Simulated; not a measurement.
# C$_{6}$H$_{10}$BFO$_{2}$: molecular dynamics

C$_{6}$H$_{10}$BFO$_{2}$, SMILES CC1=CC(C)=[O+][B-](C)(F)O1, computed with RKS revPBE/def2-SVP.

The geometry comes from this level: PBE0-D4/def2-TZVP. Figures and captions count atoms from 1; the log counts them from 0 in places.

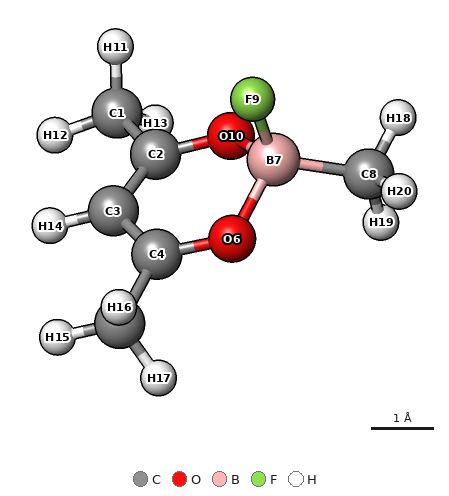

**Figure 1.** The structure as given in the input (ball-and-stick view, seen at a tilt; atoms are numbered from 1 in the order of the input). Bond lengths as drawn: B–C 1.58 Å, B–F 1.38 Å, B–O 1.53 Å, C–C 1.39 to 1.49 Å, C–H 1.08 to 1.09 Å and C–O 1.28 Å.

Input file
```yaml
crystal:
  periodic: [false, false, false]
  atoms:
    - {symbol: C, position_ang: [1.402697, -2.123583, -1.257914]}
    - {symbol: C, position_ang: [0.667823, -0.974473, -0.667726]}
    - {symbol: C, position_ang: [-0.682333, -0.753654, -0.908621]}
    - {symbol: C, position_ang: [-1.331245, 0.239446, -0.185828]}
    - {symbol: C, position_ang: [-2.803979, 0.430686, -0.243645]}
    - {symbol: O, position_ang: [-0.703393, 1.025744, 0.600522]}
    - {symbol: B, position_ang: [0.821598, 1.139701, 0.560594]}
    - {symbol: C, position_ang: [1.390423, 1.509316, 1.989475]}
    - {symbol: F, position_ang: [1.112117, 2.023775, -0.460725]}
    - {symbol: O, position_ang: [1.350707, -0.221421, 0.105246]}
    - {symbol: H, position_ang: [2.194401, -1.739950, -1.906761]}
    - {symbol: H, position_ang: [0.748074, -2.777285, -1.831025]}
    - {symbol: H, position_ang: [1.888245, -2.690439, -0.460663]}
    - {symbol: H, position_ang: [-1.238712, -1.412424, -1.557253]}
    - {symbol: H, position_ang: [-3.290965, -0.324069, -0.858077]}
    - {symbol: H, position_ang: [-3.014947, 1.423534, -0.649486]}
    - {symbol: H, position_ang: [-3.212068, 0.405052, 0.769048]}
    - {symbol: H, position_ang: [2.480960, 1.581969, 1.962161]}
    - {symbol: H, position_ang: [1.124168, 0.769205, 2.749168]}
    - {symbol: H, position_ang: [1.004731, 2.478169, 2.317911]}
basis:
  gaussian: {orbitals: def2-SVP}
hamiltonian: {xc: {name: revPBE}}
md: {timestep: 0.5 fs, n_steps: 30, ensemble: nvt_nose_hoover, temperature: 1500, initial_velocities: maxwell_boltzmann, seed: 225}
```

Command:
```bash
dft run in.yaml --threads 4 --pin off --events-out ev --progress --plain --max-ram 66560MiB --backend cuda --devices 0, --max-vram 37GiB
```

What the program printed
```
Functional definition: revPBE
  name "revPBE"
  cite "Zhang & Yang, Phys. Rev. Lett. 80, 890 (1998) doi:10.1103/PhysRevLett.80.890"
  cite "Perdew, Burke & Ernzerhof, Phys. Rev. Lett. 77, 3865 (1996) doi:10.1103/PhysRevLett.77.3865"
  parameter kappa = 1.245
  parameter beta = 0.06672455060314922
  exchange = pbe_x(kappa = kappa, mu = beta*pi^2/3)
  correlation = pbe_c(beta = beta)
2116 factors; their error is unknown
mean field evaluation 1: about -13843.5351 eV, gradient 8.9e1 eV
mean field evaluation 2: about -13828.0528 eV, gradient 1.2e2 eV
mean field evaluation 4: about -13861.4759 eV, gradient 9.6e0 eV
mean field evaluation 8: about -13861.6678 eV, gradient 2.4e-1 eV
mean field evaluation 16: about -13861.5708 eV, gradient 2.6e-3 eV
mean field -13861.57083883 eV, -509.4033326170 hartree, gradient 3.2e-5 eV, S^2 0.000000; 0 other end points of the search recorded, 0 dependent functions left out
the calculation of the forces begins
reference -13861.57089752 eV, -509.4033347735 hartree; 38, 38 occupied and 152, 152 virtual orbitals, 2116 factors
md step     0: t =     0.00 fs  T =  1500.0 K  F+E_penalty+E_count = -13861.57083883 eV  E_kin = 3.490020 eV  conserved = -13858.08081886 eV  (32 SCF iters)
these checks for a lower state are left out or cut short: starts, cluster_reference, orbital_swaps, neighbouring_geometries, increment
2116 factors; their error is unknown
mean field -13861.47635984 eV, -509.3998605781 hartree, gradient 9.3e-6 eV, S^2 0.000000; 0 other end points of the search recorded, 0 dependent functions left out
the calculation of the forces begins
reference -13861.47641848 eV, -509.3998627330 hartree; 38, 38 occupied and 152, 152 virtual orbitals, 2116 factors
md step     1: t =     0.50 fs  T =  1460.2 K  F+E_penalty+E_count = -13861.47635984 eV  E_kin = 3.397409 eV  conserved = -13858.07895157 eV  (33 SCF iters)
[... from here on the SCF iterations and repeated set-up lines of each step are left out, up to the last step ...]
md step     2: t =     1.00 fs  T =  1367.2 K  F+E_penalty+E_count = -13861.25591546 eV  E_kin = 3.180925 eV  conserved = -13858.07499706 eV  (33 SCF iters)
md step     3: t =     1.50 fs  T =  1246.0 K  F+E_penalty+E_count = -13860.96958878 eV  E_kin = 2.899098 eV  conserved = -13858.07051552 eV  (33 SCF iters)
md step     4: t =     2.00 fs  T =  1125.5 K  F+E_penalty+E_count = -13860.68595191 eV  E_kin = 2.618653 eV  conserved = -13858.06736447 eV  (33 SCF iters)
md step     5: t =     2.50 fs  T =  1026.0 K  F+E_penalty+E_count = -13860.45372286 eV  E_kin = 2.387207 eV  conserved = -13858.06664847 eV  (33 SCF iters)
md step     6: t =     3.00 fs  T =   953.1 K  F+E_penalty+E_count = -13860.28520361 eV  E_kin = 2.217615 eV  conserved = -13858.06781954 eV  (33 SCF iters)
md step     7: t =     3.50 fs  T =   900.3 K  F+E_penalty+E_count = -13860.16358314 eV  E_kin = 2.094619 eV  conserved = -13858.06932592 eV  (33 SCF iters)
md step     8: t =     4.00 fs  T =   857.7 K  F+E_penalty+E_count = -13860.06515865 eV  E_kin = 1.995618 eV  conserved = -13858.07006823 eV  (34 SCF iters)
md step     9: t =     4.50 fs  T =   819.6 K  F+E_penalty+E_count = -13859.97613395 eV  E_kin = 1.906867 eV  conserved = -13858.06999355 eV  (34 SCF iters)
md step    10: t =     5.00 fs  T =   784.8 K  F+E_penalty+E_count = -13859.89471718 eV  E_kin = 1.826014 eV  conserved = -13858.06966272 eV  (33 SCF iters)
md step    11: t =     5.50 fs  T =   754.4 K  F+E_penalty+E_count = -13859.82375473 eV  E_kin = 1.755335 eV  conserved = -13858.06964617 eV  (33 SCF iters)
md step    12: t =     6.00 fs  T =   728.1 K  F+E_penalty+E_count = -13859.76265065 eV  E_kin = 1.693987 eV  conserved = -13858.07018984 eV  (33 SCF iters)
md step    13: t =     6.50 fs  T =   702.6 K  F+E_penalty+E_count = -13859.70392048 eV  E_kin = 1.634669 eV  conserved = -13858.07110932 eV  (33 SCF iters)
md step    14: t =     7.00 fs  T =   673.4 K  F+E_penalty+E_count = -13859.63627195 eV  E_kin = 1.566709 eV  conserved = -13858.07178276 eV  (33 SCF iters)
md step    15: t =     7.50 fs  T =   638.4 K  F+E_penalty+E_count = -13859.55409544 eV  E_kin = 1.485389 eV  conserved = -13858.07131358 eV  (33 SCF iters)
md step    16: t =     8.00 fs  T =   603.5 K  F+E_penalty+E_count = -13859.47029321 eV  E_kin = 1.404209 eV  conserved = -13858.06909940 eV  (34 SCF iters)
md step    17: t =     8.50 fs  T =   584.9 K  F+E_penalty+E_count = -13859.42334478 eV  E_kin = 1.360950 eV  conserved = -13858.06584134 eV  (34 SCF iters)
md step    18: t =     9.00 fs  T =   603.6 K  F+E_penalty+E_count = -13859.46451159 eV  E_kin = 1.404489 eV  conserved = -13858.06394361 eV  (34 SCF iters)
md step    19: t =     9.50 fs  T =   670.8 K  F+E_penalty+E_count = -13859.62193704 eV  E_kin = 1.560735 eV  conserved = -13858.06567731 eV  (34 SCF iters)
md step    20: t =    10.00 fs  T =   775.1 K  F+E_penalty+E_count = -13859.86885557 eV  E_kin = 1.803524 eV  conserved = -13858.07048119 eV  (34 SCF iters)
md step    21: t =    10.50 fs  T =   886.5 K  F+E_penalty+E_count = -13860.13202738 eV  E_kin = 2.062603 eV  conserved = -13858.07539581 eV  (34 SCF iters)
md step    22: t =    11.00 fs  T =   972.8 K  F+E_penalty+E_count = -13860.33447575 eV  E_kin = 2.263393 eV  conserved = -13858.07801926 eV  (34 SCF iters)
md step    23: t =    11.50 fs  T =  1015.4 K  F+E_penalty+E_count = -13860.43241475 eV  E_kin = 2.362587 eV  conserved = -13858.07783692 eV  (34 SCF iters)
md step    24: t =    12.00 fs  T =  1014.0 K  F+E_penalty+E_count = -13860.42551822 eV  E_kin = 2.359184 eV  conserved = -13858.07547766 eV  (34 SCF iters)
md step    25: t =    12.50 fs  T =   982.8 K  F+E_penalty+E_count = -13860.34845293 eV  E_kin = 2.286749 eV  conserved = -13858.07200137 eV  (34 SCF iters)
md step    26: t =    13.00 fs  T =   944.1 K  F+E_penalty+E_count = -13860.25391157 eV  E_kin = 2.196518 eV  conserved = -13858.06884459 eV  (34 SCF iters)
md step    27: t =    13.50 fs  T =   917.6 K  F+E_penalty+E_count = -13860.18981166 eV  E_kin = 2.134940 eV  conserved = -13858.06747751 eV  (34 SCF iters)
md step    28: t =    14.00 fs  T =   912.3 K  F+E_penalty+E_count = -13860.17717575 eV  E_kin = 2.122636 eV  conserved = -13858.06832214 eV  (34 SCF iters)
md step    29: t =    14.50 fs  T =   923.4 K  F+E_penalty+E_count = -13860.20379985 eV  E_kin = 2.148529 eV  conserved = -13858.07027680 eV  (34 SCF iters)
these checks for a lower state are left out or cut short: starts, cluster_reference, orbital_swaps, neighbouring_geometries, increment
2116 factors; their error is unknown
mean field -13860.23974528 eV, -509.3544158310 hartree, gradient 1.1e-5 eV, S^2 0.000000; 0 other end points of the search recorded, 0 dependent functions left out
the calculation of the forces begins
reference -13860.23980389 eV, -509.3544179850 hartree; 38, 38 occupied and 152, 152 virtual orbitals, 2116 factors
2116 factors; their error is unknown
mean field evaluation 256: about -13860.2397 eV, gradient 1.9e-5 eV
mean field -13860.23974528 eV, -509.3544158310 hartree, gradient 1.9e-5 eV, S^2 0.000000; 1 other end points of the search recorded, 0 dependent functions left out
the calculation of the forces begins
reference -13860.23980389 eV, -509.3544179850 hartree; 38, 38 occupied and 152, 152 virtual orbitals, 2116 factors
md step    30: t =    15.00 fs  T =   938.8 K  F+E_penalty+E_count = -13860.23974528 eV  E_kin = 2.184228 eV  conserved = -13858.07180732 eV  (34 SCF iters)
```

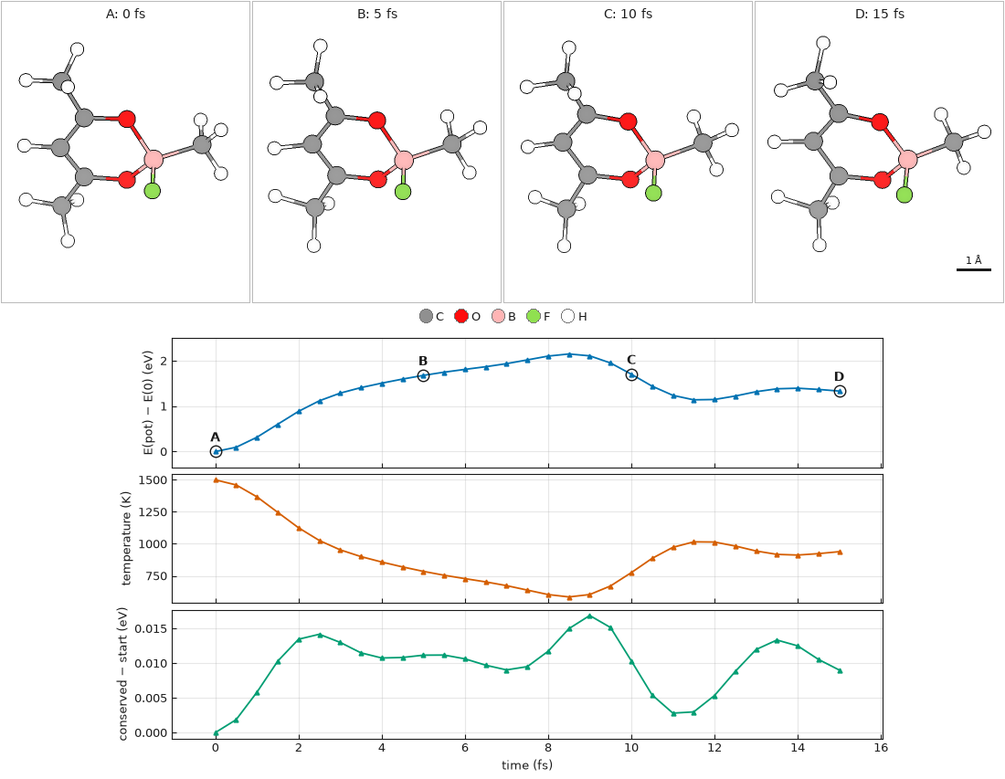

**Figure 2.** Frames of the molecular dynamics (ball-and-stick, seen at a tilt) above the curves, on which the letters mark them. The trajectory kept here has 31 frames over 15 fs. The temperature starts at 1500 K, ranges from 585 to 1500 K and averages 837 K over the second half. The potential energy ends 1.331 eV above its first value. The conserved quantity stays within 0.017 eV. After an unweighted best fit of the last frame on the first, the root-mean-square displacement is 0.24 Å, and H20 has moved furthest (0.45 Å).

```
Total energy: -13860.23980389 eV, -509.3544179850 hartree
Atom 0 at     1.425930    -2.141492    -1.289357 Å, force     2.920022    -0.209679     1.939263 eV/Å
Atom 1 at     0.676108    -1.077939    -0.556254 Å, force    -0.136319     0.854862    -1.145082 eV/Å
Atom 2 at    -0.744384    -0.939701    -0.726826 Å, force     0.216113    -0.053254    -0.915896 eV/Å
Atom 3 at    -1.298591     0.241822    -0.165465 Å, force    -0.358313     0.442708     0.465105 eV/Å
Atom 4 at    -2.780610     0.590271    -0.255849 Å, force    -0.685977    -3.693237    -1.921418 eV/Å
Atom 5 at    -0.592140     1.080863     0.556209 Å, force    -2.751289    -1.290439    -0.135440 eV/Å
Atom 6 at     0.876653     1.160993     0.528868 Å, force     0.224224     0.585767    -0.030937 eV/Å
Atom 7 at     1.300755     1.397723     2.067615 Å, force     0.249664    -0.268903     0.300799 eV/Å
Atom 8 at     1.004666     2.088536    -0.502614 Å, force     1.325524     0.786123    -0.232694 eV/Å
Atom 9 at     1.407977    -0.139272    -0.043850 Å, force     0.383302    -1.013679     0.648030 eV/Å
Atom 10 at     2.392290    -1.715815    -1.702007 Å, force    -0.917641     0.141553    -0.138063 eV/Å
Atom 11 at     0.768749    -2.479671    -2.040657 Å, force    -0.719986    -1.330356    -1.417488 eV/Å
Atom 12 at     1.946550    -2.957341    -0.630357 Å, force    -1.440092     0.746516    -0.663551 eV/Å
Atom 13 at    -1.288310    -1.564921    -1.550051 Å, force     0.711697     0.857616     1.782599 eV/Å
Atom 14 at    -3.294297    -0.412635    -0.844668 Å, force     1.016549     2.802989     1.270701 eV/Å
Atom 15 at    -3.003064     1.525575    -0.820655 Å, force     0.048383    -0.166325     0.397168 eV/Å
Atom 16 at    -3.207627     0.515349     0.758574 Å, force    -0.148452     0.556142     0.142947 eV/Å
Atom 17 at     2.351950     1.738849     2.359661 Å, force    -0.970347    -0.514339    -0.306159 eV/Å
Atom 18 at     0.998542     0.414739     2.547368 Å, force     0.734161     0.475501     0.038812 eV/Å
Atom 19 at     0.543805     2.084948     2.509233 Å, force     0.298777     0.290435    -0.078695 eV/Å
Dipole moment:    -0.491130    -0.834984    -0.310827 e Å
```

Trajectory as extended XYZ (Å, eV, eV/Å), 5 of the 31 frames kept, from step=0 to step=30
```
20
Properties=species:S:1:pos:R:3:forces:R:3 step=0 time_fs=0.0 energy=-13861.57084 temperature=1500.0
C     1.4027   -2.1236   -1.2579   -0.0494  -0.0590  -0.0510
C     0.6678   -0.9745   -0.6677    0.0819  -0.5340  -0.3787
C    -0.6823   -0.7537   -0.9086   -0.1860  -0.1793  -0.3180
C    -1.3312    0.2394   -0.1858   -0.6160  -0.1128  -0.2108
C    -2.8040    0.4307   -0.2436   -0.0476  -0.0600  -0.0515
O    -0.7034    1.0257    0.6005    0.1262   0.7273   0.7860
B     0.8216    1.1397    0.5606    0.1204   0.1050   0.2376
C     1.3904    1.5093    1.9895   -0.0522  -0.0574  -0.0715
F     1.1121    2.0238   -0.4607    0.1569   0.4658  -0.5219
O     1.3507   -0.2214    0.1052    0.8327   0.2958   0.6149
H     2.1944   -1.7400   -1.9068    0.4402   0.1519  -0.3403
H     0.7481   -2.7773   -1.8310   -0.2931  -0.3792  -0.3151
H     1.8882   -2.6904   -0.4607    0.2893  -0.3181   0.3878
H    -1.2387   -1.4124   -1.5573   -0.3218  -0.3795  -0.3790
H    -3.2910   -0.3241   -0.8581   -0.3112  -0.3675  -0.3109
H    -3.0149    1.4235   -0.6495   -0.1626   0.5180  -0.1943
H    -3.2121    0.4051    0.7690   -0.2558   0.0123   0.5188
H     2.4810    1.5820    1.9622    0.5608   0.0372  -0.0002
H     1.1242    0.7692    2.7492   -0.1191  -0.3616   0.4165
H     1.0047    2.4782    2.3179   -0.1936   0.4953   0.1817
20
Properties=species:S:1:pos:R:3:forces:R:3 step=8 time_fs=4.0 energy=-13860.06516 temperature=857.7
C     1.4094   -2.0960   -1.2376    0.7713  -2.0732  -0.1434
C     0.6707   -1.0153   -0.6451    0.4040   0.0610   0.3669
C    -0.6489   -0.8109   -0.8473   -4.4335  -0.5814  -2.1772
C    -1.2853    0.2343   -0.1637   -2.4942  -0.2898  -1.5111
C    -2.7861    0.5051   -0.2330   -1.5169  -3.5032  -2.2935
O    -0.6597    1.0275    0.5651   -0.0415   1.7863   2.3101
B     0.7957    1.1434    0.5413    1.8456  -0.0934   0.4861
C     1.3690    1.4824    1.9873    0.6980  -0.3469   1.9539
F     1.0763    2.0281   -0.4602    0.4192   1.0636  -1.0443
O     1.3481   -0.2018    0.0497    1.5364   0.6385   1.3960
H     2.0624   -1.5297   -1.9483    0.9812  -0.9908   0.5554
H     0.7674   -2.7000   -1.8509   -0.8800  -0.4742  -0.9000
H     1.7145   -2.9050   -0.4519    0.7403   1.6055  -1.0412
H    -1.2981   -1.3811   -1.6276    1.2187   0.5308   1.4375
H    -3.2221   -0.4464   -0.9544    0.6530   2.4539   2.0228
H    -3.2328    1.4203   -0.6772    0.9297   0.2474  -0.2709
H    -3.2878    0.4742    0.7521    0.2226  -0.3817   0.2691
H     2.4862    1.6188    2.2324   -1.0115  -0.0403  -0.9682
H     1.1101    0.6352    2.7066   -0.1135   0.6105  -0.4093
H     0.8667    2.4005    2.3866    0.0709  -0.2227  -0.0385
20
Properties=species:S:1:pos:R:3:forces:R:3 step=15 time_fs=7.5 energy=-13859.55409 temperature=638.4
C     1.4235   -2.0891   -1.2214   -1.3758  -2.8802  -4.5600
C     0.6763   -1.0501   -0.6220   -0.4255   1.3987   0.7474
C    -0.6599   -0.8652   -0.8122   -2.0066   1.8354   0.9619
C    -1.2690    0.2279   -0.1583   -2.2594   0.6261  -0.9127
C    -2.7846    0.5367   -0.2447   -0.8477   0.5102   0.7463
O    -0.6225    1.0418    0.5508   -1.5607   0.8709   1.8751
B     0.7932    1.1459    0.5300    2.7029   0.1451   0.6902
C     1.3556    1.4555    2.0031   -0.6249   0.3320   1.5779
F     1.0478    2.0388   -0.4664    0.7484   1.3415  -1.2196
O     1.3574   -0.1802    0.0113    1.4315   0.0529   1.2347
H     2.0671   -1.4574   -1.9286    0.6766  -1.6029   0.9167
H     0.6680   -2.7100   -1.9825    1.5962   1.4677   1.4759
H     1.6539   -2.9286   -0.5467    1.3561   0.3068   0.1547
H    -1.2366   -1.3149   -1.5558   -1.0393  -1.6109  -1.2444
H    -3.0988   -0.2956   -0.8246   -1.3220  -1.2785  -0.7876
H    -3.3168    1.4613   -0.7350    1.8260  -0.8749   0.5095
H    -3.3297    0.4935    0.7740    0.9864  -0.1627  -0.9238
H     2.3982    1.6483    2.3609   -0.0194   0.0405  -0.9849
H     1.0820    0.5748    2.6346   -0.1966   0.0614   0.0688
H     0.7513    2.3173    2.4444    0.3537  -0.5789  -0.3260
20
Properties=species:S:1:pos:R:3:forces:R:3 step=22 time_fs=11.0 energy=-13860.33448 temperature=972.8
C     1.4250   -2.1085   -1.2453   -0.9497  -1.0270  -2.1313
C     0.6785   -1.0721   -0.5922   -0.4569   1.7134   0.2724
C    -0.6930   -0.9049   -0.7721   -1.2924   0.8915  -0.1051
C    -1.2747    0.2275   -0.1616   -1.5032   1.3858   0.0173
C    -2.7890    0.5711   -0.2506    1.4449  -1.7623   0.1667
O    -0.5966    1.0622    0.5500   -2.8772  -0.5506   0.7999
B     0.8191    1.1502    0.5260    2.2680   0.4571   0.6161
C     1.3361    1.4306    2.0330   -1.4200  -0.4258  -0.2124
F     1.0238    2.0576   -0.4799    1.0730   1.2798  -0.9969
O     1.3771   -0.1582   -0.0180    0.9545  -0.7005   0.8487
H     2.1608   -1.5519   -1.8181    1.1499  -0.3006  -0.2105
H     0.7253   -2.5767   -1.9729    0.2582  -0.1381  -0.0668
H     1.7456   -2.9195   -0.6233    0.9718  -0.6511   0.8589
H    -1.2541   -1.3981   -1.5755   -0.0473  -0.5395   0.3695
H    -3.1209   -0.2910   -0.7798   -1.2085  -1.1243  -0.9118
H    -3.2092    1.4305   -0.7509    0.5177   1.1399  -0.4833
H    -3.2743    0.4945    0.7190   -0.0152   0.1196   0.8787
H     2.3172    1.6851    2.3840    1.3525   0.2025  -0.2511
H     1.0339    0.5205    2.5696    0.0681  -0.4801   0.4513
H     0.6668    2.1819    2.4718   -0.2884   0.5102   0.0898
20
Properties=species:S:1:pos:R:3:forces:R:3 step=30 time_fs=15.0 energy=-13860.23975 temperature=938.8
C     1.4259   -2.1415   -1.2894    2.9200  -0.2097   1.9393
C     0.6761   -1.0779   -0.5563   -0.1363   0.8549  -1.1451
C    -0.7444   -0.9397   -0.7268    0.2161  -0.0533  -0.9159
C    -1.2986    0.2418   -0.1655   -0.3583   0.4427   0.4651
C    -2.7806    0.5903   -0.2558   -0.6860  -3.6932  -1.9214
O    -0.5921    1.0809    0.5562   -2.7513  -1.2904  -0.1354
B     0.8767    1.1610    0.5289    0.2242   0.5858  -0.0309
C     1.3008    1.3977    2.0676    0.2497  -0.2689   0.3008
F     1.0047    2.0885   -0.5026    1.3255   0.7861  -0.2327
O     1.4080   -0.1393   -0.0439    0.3833  -1.0137   0.6480
H     2.3923   -1.7158   -1.7020   -0.9176   0.1416  -0.1381
H     0.7687   -2.4797   -2.0407   -0.7200  -1.3304  -1.4175
H     1.9466   -2.9573   -0.6304   -1.4401   0.7465  -0.6636
H    -1.2883   -1.5649   -1.5501    0.7117   0.8576   1.7826
H    -3.2943   -0.4126   -0.8447    1.0165   2.8030   1.2707
H    -3.0031    1.5256   -0.8207    0.0484  -0.1663   0.3972
H    -3.2076    0.5153    0.7586   -0.1485   0.5561   0.1429
H     2.3519    1.7388    2.3597   -0.9703  -0.5143  -0.3062
H     0.9985    0.4147    2.5474    0.7342   0.4755   0.0388
H     0.5438    2.0849    2.5092    0.2988   0.2904  -0.0787
```

Key numbers

- outcome: finished
- mean temperature over the second half: 837 K
- trajectory: 30 steps, 15 fs
- ensemble: nvt_nose_hoover
- temperature in the input: 1500 K
- time step: 0.5 fs
- potential energy (last step): −13860.2398 eV
- SCF solution under orbital rotations (last step): stable
- largest force (length of the vector) (last step): 4.219 eV/Å
- dipole moment (last step): 4.89 D
- hardware: 4 CPU threads, shared host
- wall time: 36 s (CPU time 50 s)
- peak memory: 1.2 GiB

Notes

So short a trajectory is not equilibrated. The temperature stays far from the 1500 K of the thermostat over the second half: the run isn't equilibrated.

Hardware used: one NVIDIA H100 GPU, with 4 threads of AMD EPYC 7R13. The machine and GPU were shared, and the program was a development build.
